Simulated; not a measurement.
# AlN (F-43m): V_N, q = +3, part 2 of 2

One charge state (+3) of a vacancy in AlN (F-43m), run in a cell of 96 host atoms with 1 N taken out.

Plane-wave PAW DFT, r2SCAN; relaxation and single points of a defect supercell at fixed charge in a uniform background.

So far: The structure; Relaxation, r2SCAN.

## (2) Relaxation, r2SCAN (continued)

Level of this step: plane-wave PAW DFT, r2SCAN; relaxation of all atoms of a defect supercell at fixed charge in a uniform background; PAW set soft_1.

The steps of the relaxation:

```
step  energy less that of the first step (eV)  largest force component (eV/Å)
   1                                   0.0000                          2.0499
   2                                  -2.2131                          1.5484
   3                                  -4.1970                          0.9463
   4                                  -4.5258                          0.5845
   5                                  -4.6856                          0.0602
   6                                  -4.6856                          0.0602
   7                                  -4.6876                          0.0186
```

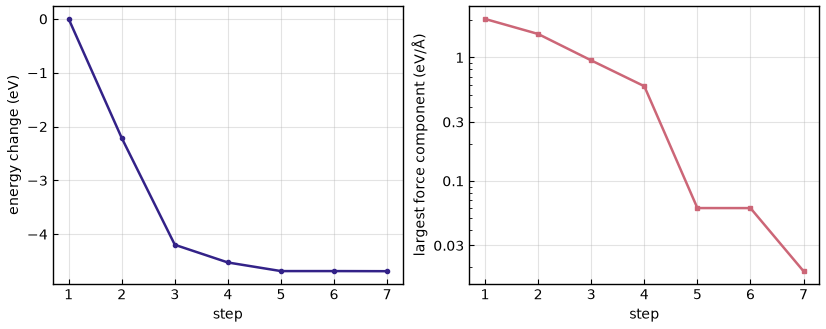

Energy and largest force along the relaxation.

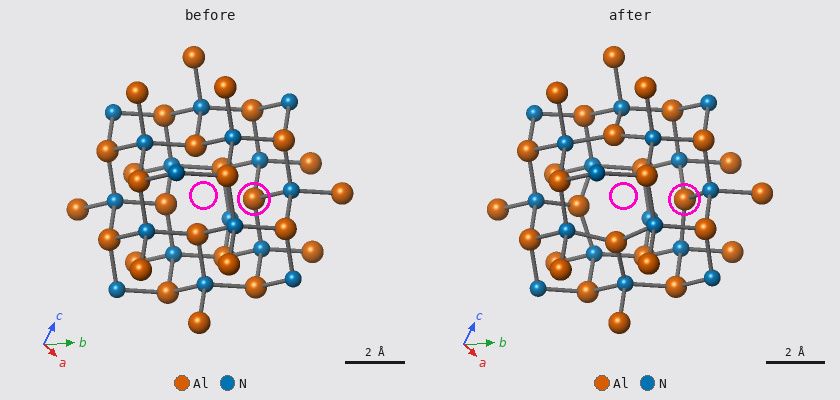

Before and after: the atoms that start within 5 Å of the centre. Al60, which moves most, is ringed if it is among them. A ring with no atom in it marks the empty centre.

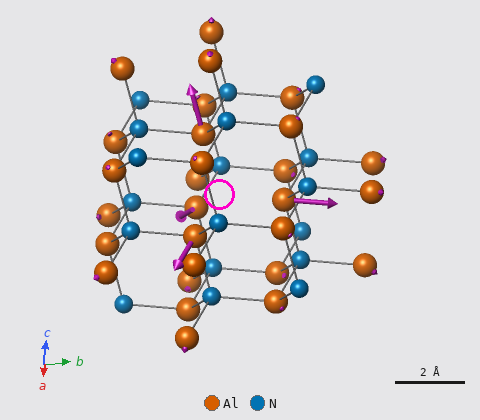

Displacements in the relaxation from the typed sites near the centre, exaggerated, the mean shift taken out; the longest in the cell stands for 0.43 Å. A ring marks the centre wherever it is empty.

The atoms that moved most (Å, from the sites as typed, ahead of the random displacement, the mean shift of all atoms taken out):

```
atom      dx      dy      dz  length
Al60   0.247  -0.247   0.244   0.426
Al54   0.246   0.244  -0.247   0.425
Al84  -0.248   0.230   0.229   0.408
Al53  -0.238  -0.231  -0.230   0.403
 Al5   0.038  -0.044   0.001   0.058
Al17   0.038   0.001  -0.043   0.058
Al13  -0.043   0.038   0.005   0.057
Al19  -0.043   0.004   0.038   0.057
```

The largest force component ends at 0.0186 eV/Å, within the tolerance of 0.02 eV/Å. The energy fell by 4.69 eV, counted from the randomly displaced start.

The atoms nearest to the centre after the run:

```
atom  distance (Å)
Al53         2.295
Al84         2.301
Al60         2.315
Al54         2.319
 N85         3.081
 N22         3.084
 N59         3.091
 N52         3.092
 N61         3.094
 N46         3.094
 N55         3.096
 N48         3.097
 N30         3.098
 N83         3.100
 N24         3.100
 N77         3.102
```

## (3) Single point on the relaxed structure

The relaxed structure is kept and the sampling changed to a 2×2×2 shifted mesh. This run also reports how far each state near the gap is spread.

The sampling is now a 2×2×2 shifted mesh.

The input, qp3.point/input.yaml:

```yaml
crystal:
  checkpoint: "../qp3.relax_smeared.run"
  host: checkpoint
total_charge: 3
basis:
  ecutwfc: 500
  xc_grid: 2
hamiltonian:
  xc: r2scan
  pseudopotentials: { kind: paw, paw: { folder: soft_1 } }
kpoints:
  mp_grid: { grid: [2, 2, 2], shift: [0.5, 0.5, 0.5] }
scf:
  occupations: { method: fermi_dirac, width: 0.01 }
  max_iter: 80
output:
  forces: true
  eigenvalues: true
  charged_corrections:
    epsilon: 4.64
    static_epsilon: 8.51
    defect_position: [0.416667, 0.5625, 0.5625]
  eigenstates: { localisation: true }
  populations: true
  band_densities: [{ bands: [v1, v1] }, { bands: [c1, c1] }]
  write_density: true
  write_potential: true
  volumetric_format: npy
checkpoint:
  read: "../qp3.relax_smeared.run"
  write: "../qp3.point.run"
  compress: false
  write_wavefunctions: false
  write_every: 100000
```

Command:

```console
$ dft run input.yaml --threads 4 --pin off --max-ram 15073MiB --backend cpu --events-out ev --progress --plain --runs-dir out
```

Numbers of over 12 decimals in the logs are rounded to 6 here.

The program printed:

```text
[...]
crystal.checkpoint: the structure is that of <dir>, a `relax` run, at its step 7: its result, under r2scan at a charge of 3 e; 95 atoms read, 0 with a starting moment; crystal.structure_sha256 for this input is
[...]
Crystal: 95 atoms, lattice volume = 1001.070 Å³
Basis set: ecut = 500 eV, 25403 PW (Γ), exchange–correlation on 144×192×192 points (8 copies of the dense FFT grid, shifted against one another)
Bands: 283, of which v1, the nominal top of the filled ones, is band 188 counted from 1 (187 counted from 0)
Symmetry: 1 space group operations
[...]
k-points: 4 of 8 (time reversal used)
[...]
Stability of the state it starts from, as read at its close in the unpolarized treatment: not read negative (Ritz values of 1 − χ₀K, real part plus size of imaginary part, from 1.1 to 1.7, by its mixing steps under no symmetry)
[...]
SCF iter   6: F=-44199.767656 eV  HF=-44199.767656 eV  |F-HF|=1.14e-8  |Δ(HF+E_count)|=   1.23e-7  Δρ=2.20e-6  dr2=4.82e-8  dr2_τ=6.85e-9  ethr=2.66e-11  ⟨swp⟩=18.0  Hψ=9074  notcnv=0
SCF 1 converged in 6 iterations: F = -44199.767656 eV  dr2 = 4.82e-8
[...]
SCF converged after 6 iterations
Free energy (F): -44199.767656 eV
[...]
Internal energy: -44199.767656 eV  (E = F + TS)
E sigma→0 (E₀):  -44199.767656 eV
Fermi energy:    7.636820 eV
[...]
--- Forces (eV/Å), atoms counted from 1 ---
  atom   1  Al     0.00786967     0.00340487    -0.00346574
  atom   2  N     -0.00538671     0.00317671     0.00515730
  [... 19 atoms left out ...]
  atom  22  N     -0.01732949    -0.00465335    -0.00196950
  [... 23 atoms left out ...]
  atom  46  N     -0.01283790     0.02006496     0.00284034
  [... 5 atoms left out ...]
  atom  52  N     -0.01393781    -0.00159738     0.02585354
  atom  53  Al     0.05282881     0.01962270     0.01020268
  atom  54  Al    -0.00294447    -0.02894550     0.02649856
  [... 4 atoms left out ...]
  atom  59  N     -0.01571027    -0.00443162     0.01493541
  atom  60  Al    -0.00223398     0.03230220    -0.02416072
  atom  61  N     -0.02810176    -0.01286484    -0.00706320
  [... 22 atoms left out ...]
  atom  84  Al     0.06256159    -0.01753213    -0.00715814
  atom  85  N     -0.02919072     0.01807263     0.01913734
  [... 10 atoms left out ...]
  max |Σ_I F_I| component: 2.88e-2 eV/Å
--- Charged-cell corrections in eV (Makov–Payne, q = +3.000 e, ε = 4.640 of the electrons, 8.510 with the ions) ---
[...]
E_corr1          = +3.977279  (monopole, q²α_M/2εL)
  F Makov-Payne    = n/a  (the rows are of the electrons' constant alone; dft place-levels tells what screens the charge)
[...]
--- Band table (eV) ---
[...]
[... further k-points left out ...]
--- Löwdin populations: 95 sites ---
  site symbol       q [e]
     0     Al      1.8711
     1      N      6.0334
  [... 19 atoms left out ...]
    21      N      6.0241
  [... 23 atoms left out ...]
    45      N      6.0232
  [... 5 atoms left out ...]
    51      N      6.0232
    52     Al      1.8422
    53     Al      1.8436
  [... 4 atoms left out ...]
    58      N      6.0230
    59     Al      1.8436
    60      N      6.0250
  [... 22 atoms left out ...]
    83     Al      1.8424
    84      N      6.0237
  [... 10 atoms left out ...]
  spilling = 0.007900 (of n_electrons = 376.000000)
--- Band densities, each state counted as filled ---
  window                                       electrons  max residual (eV)  cut levels
  bands: [v1, v1]                               2.000000            9.5e-10           0
  bands: [c1, c1]                               2.000000             6.5e-5           0
```

Elapsed: 2.5 min, on 4 threads of Arm Neoverse V2, shared host; peak memory 6.6 GiB.

Reading the cycles: dr2 is the Hartree energy of the density residual (eV), the measure of convergence; HF is the Harris–Foulkes estimate of the energy, which meets the free energy F at convergence.

Under r2SCAN at a 2×2×2 shifted mesh the largest force component on this structure is 0.06 eV/Å.

From eigenstates.tsv, first k-point; energies on the run's zero. The participation number counts the atoms that a state is spread over, of 95; bands count from 0.

```
spin  band  energy (eV)  occupation  participation  largest share on  share
both   182        6.367        2.00           41.3               N63   0.07
both   183        6.420        2.00           47.7               N79   0.04
both   184        6.445        2.00           35.9               N65   0.07
both   185        6.508        2.00           48.7               N89   0.04
both   186        6.641        2.00           36.2               N65   0.07
both   187        6.668        2.00           36.1               N73   0.06
both   188        8.604        0.00           11.1              Al53   0.15
both   189       10.795        0.00           75.2              Al53   0.03
both   190       11.218        0.00           43.5              Al84   0.10
both   191       11.563        0.00           31.6              Al53   0.12
both   192       11.714        0.00           67.0              Al54   0.05
```

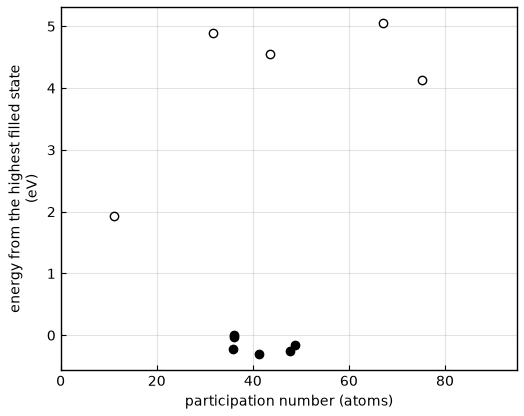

States next to the filling edge at the first k-point: energy against spread. Filled marks are occupied, open marks empty.

Under r2SCAN at the first k-point of a 2×2×2 shifted mesh, the highest filled state is spread over 36 of 95 atoms, and the lowest empty one, 1.94 eV above it, is spread over 11 of 95 atoms.

Löwdin populations of the atoms near the centre, and their excess over far atoms of the same element, which can also hold differences between inequivalent host sites (the log counts sites from 0):

```
atom  distance from the centre (Å)  electrons  excess
Al53                          2.30      1.842  -0.027
Al84                          2.30      1.842  -0.027
Al60                          2.32      1.844  -0.026
Al54                          2.32      1.844  -0.026
 N85                          3.08      6.024  -0.008
 N22                          3.08      6.024  -0.008
 N59                          3.09      6.023  -0.009
 N52                          3.09      6.023  -0.009
```

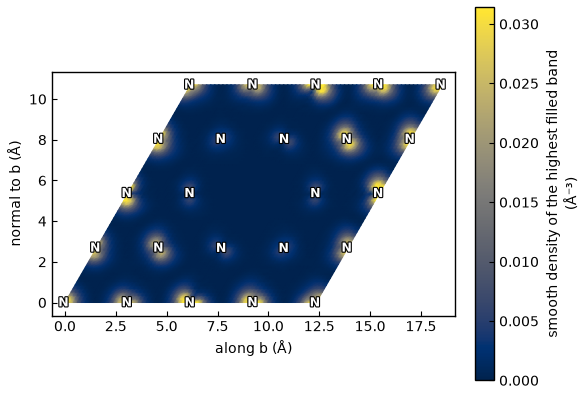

Smooth density of the highest filled band in the bc plane at fractional x = 0.417, through the centre, with atoms of N within 0.45 Å of it.

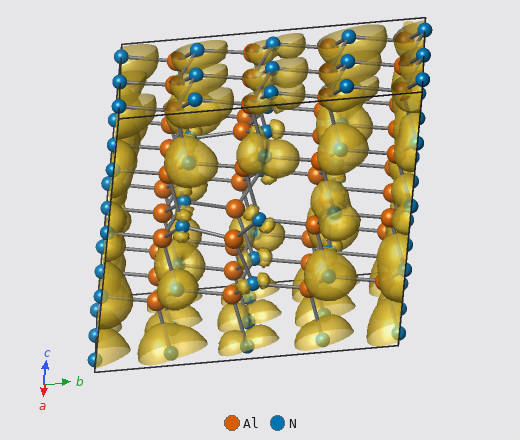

Surface of smooth density of the highest filled band = 0.0043 Å⁻³, which holds about 70 % of the integral of its size. Bonds to atoms that aren't drawn are left out.

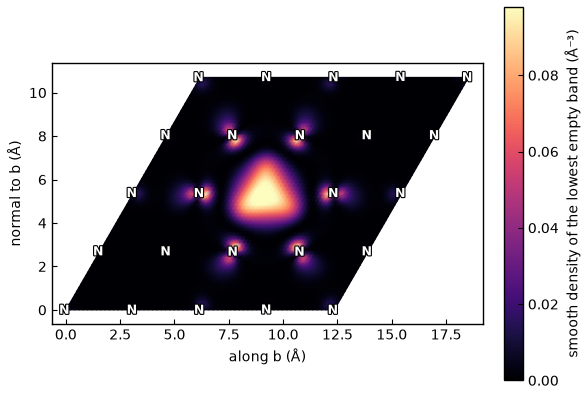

Smooth density of the lowest empty band in the bc plane at fractional x = 0.417, through the centre, with atoms of N within 0.45 Å of it.

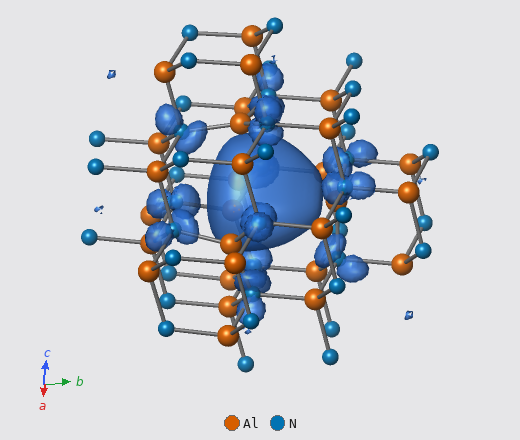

Surface of smooth density of the lowest empty band = 0.013 Å⁻³, which holds about 70 % of the integral of its size. Atoms within 5.5 Å of the centre are drawn.

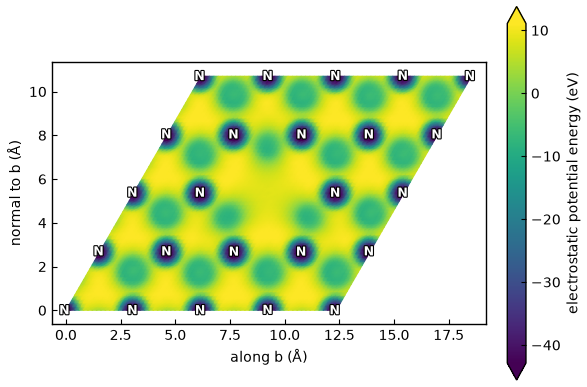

Electrostatic potential energy in the bc plane at fractional x = 0.417, through the centre, with atoms of N within 0.45 Å of it. With pseudopotentials it is smooth inside the atoms' cores, unlike the true potential.

From the caveats of place-levels on the r2SCAN run of this state at a 2×2×2 shifted mesh, each cut to its opening words:

- charge +3: it parts from the run that its charge is read beside by 3 carriers, of which the mean alone is read, by its potential at epsilon 4.64, taken for that of held [...]
- charge +3: its alignment with the host at atomic sites is doubtful: the mean over the far sites moves by -0.1317 eV from their farther parts to their nearer, more than [...]
- charge +3: the far atoms show a dipole or second moment of the defect's charge, for which the correction takes or leaves out 0.084 eV: further moments aren't read, and [...]

## (4) Results

* charge: +3
* total moment: none, the run has no spin polarisation
* energy gained in the first finished relaxation of this state as set up: 4.69 eV, from the randomly displaced start
* largest displacement from the ideal sites: 0.43 Å
* atoms nearest to the centre: Al 2.30, Al 2.30, Al 2.32, Al 2.32, N 3.08, N 3.08, N 3.09, N 3.09, N 3.09, N 3.09, N 3.10, N 3.10, N 3.10, N 3.10 Å
* highest filled state at the first k-point: spread over 36 of 95 atoms
* lowest empty state at the first k-point: 1.94 eV above it, spread over 11 of 95 atoms

In words: At charge +3 the cell relaxes by 4.69 eV from its start (a figure that depends in part on that start) in its first finished relaxation; after the last one (r2SCAN) atoms stand up to 0.43 Å from the ideal sites; at the first k-point the highest filled state is spread over 36 of 95 atoms and the lowest empty one lies 1.94 eV above it. place-levels (r2SCAN) holds charge +3 at 0 μB (lowest) and 2 μB (0.76 eV over the lowest), and puts (+3/+2) at -0.06 eV above the valence top, with a gap of 3.93 eV. The energy fell by 4.688 eV from the randomly displaced start; against the sites as typed, Al60 ends farthest off, by 0.43 Å, once the mean shift is taken out. Against a neutral run at the same places, place-levels reads the difference in charge as narrow (1.25 Å where it is widest against the cell, wide from 1.31 Å); the carrier so read can be that of either run. Fixed occupations did not converge here, and a width of 0.01 eV did. Limits: r2SCAN makes the gap too small and tends to spread out bound carriers.

[Logs are printed without paths, hosts, clocks, repeated set-up lines and the standing remarks that a program may print on its own settings, such as how far it seeks lower states.]

[Hosts, paths, dates, database ids (printed as entryN), source tags and the programs' standing remarks are cut or masked in the printed files.]

[A defect's name tells the site on which it was built; relaxed atoms can leave that site.]

[For some hosts the program warned that the k-mesh of the response run may be too coarse for force constants and the static dielectric constant; such warnings are not shown here.]
